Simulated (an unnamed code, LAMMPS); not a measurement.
# Gap against volume in glassy 76SiO2-24K2O (mol %) (114 atoms)

Density of this cell: 2.41 g/cm³. The cell holds 114 atoms: 29 Si, 18 K and 67 O. Its edges and angles: a = 12.168 Å, b = 12.152 Å, c = 12.072 Å, α = 91.8°, β = 89.4°, γ = 90.8°. The starting structure: 114 atoms (29 Si, 18 K, 67 O) placed at random at 2.38 g/cm³, melted at 4000 K for 10 ps at fixed volume with the Morse and Coulomb pair potential with partial charges (Pedone, Malavasi, Menziani, Cormack and Segre, J. Phys. Chem. B 110, 11780 (2006)). Quenched from 4000 K to 300 K at 25 K/ps and fixed volume, held 10 ps at zero pressure, then minimised at fixed cell.

Calculated with the unnamed code: Kohn-Sham DFT, PBE, PAW (set soft_2), plane waves; cutoff 420 eV, Γ point, gaussian smearing of 0.025 eV. The relaxed cell was scaled evenly and the atoms were relaxed at each volume. The gap is that between the highest filled and the lowest empty Kohn-Sham level on the run's k-points.

| volume (Å³/atom) | gap (eV) |
| --- | --- |
| 14.084 | 3.746 |
| 14.710 | 3.786 |
| 15.180 | 3.775 |
| 15.649 | 3.716 |
| 16.118 | ? |
| 16.588 | 3.580 |

**Question.** Fit a straight line in ln V to the rows given and interpolate to the withheld row.

Worked fit:

A volume deformation potential makes the spacing linear in u = ln(V/V0), with V0 = 15.649 Å³ the relaxed volume; v is the spacing.

```
u = ln(V/V0)  v (eV)
   -0.105361  3.7463
  -0.0618749  3.7862
  -0.0304594  3.7746
           0   3.716
   0.0582684  3.5804
```

With n = 5: mean u = -0.0278853, mean v = 3.7207, Σ(u − ū)² = 0.015364, Σ(u − ū)(v − v̄) = -0.016567. Slope b = -0.016567 / 0.015364 = -1.0783; intercept a = v̄ − b ū = 3.6906.

At the withheld volume u = 0.02956, and v = a + b u.

Prediction at 16.118: 3.659 eV. The run gave 3.669 eV, so the fit is low by 0.011 eV (0.29 % of the value).

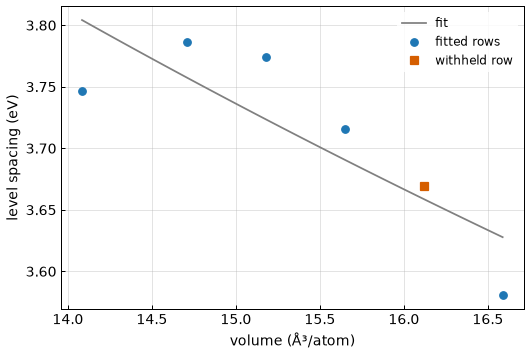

The fit, the rows that it rests on and the withheld row.

The rows follow a line only loosely (correlation 0.82 in size over all rows, under the 0.97 asked here), so the slope of -1.08 eV is a mean trend and no deformation potential. Among the rows given, the largest miss of the fit is at 14.084, by 0.058 eV (28 % of the range of the table).

Limits: The table spans 16 % in volume, wide for a linear law. Semilocal functionals tend to put gaps under measured ones. Only the Γ point is sampled. Defect or tail levels can set the spacing of a disordered cell.

Measured cost of this study's runs, whether or not they are used above (unnamed code, PBE, K18Si29O67, 114 atoms, k-mesh 1×1×1, cutoff 420 eV), all on 4 threads of Intel Xeon Platinum 8488C (Sapphire Rapids), shared host:

| run | runs | wall time |
| --- | --- | --- |
| SCF and DOS | 1 | 23 s |
| relaxation of atoms | 5 | 85 s to 2.7 min each |

[Logs are printed without paths, hosts, clocks, repeated set-up lines and the standing remarks that a program may print on its own settings, such as how far it seeks lower states.]

[Hosts, paths, dates, database ids (printed as entryN), source tags and the programs' standing remarks are cut or masked in the printed files.]
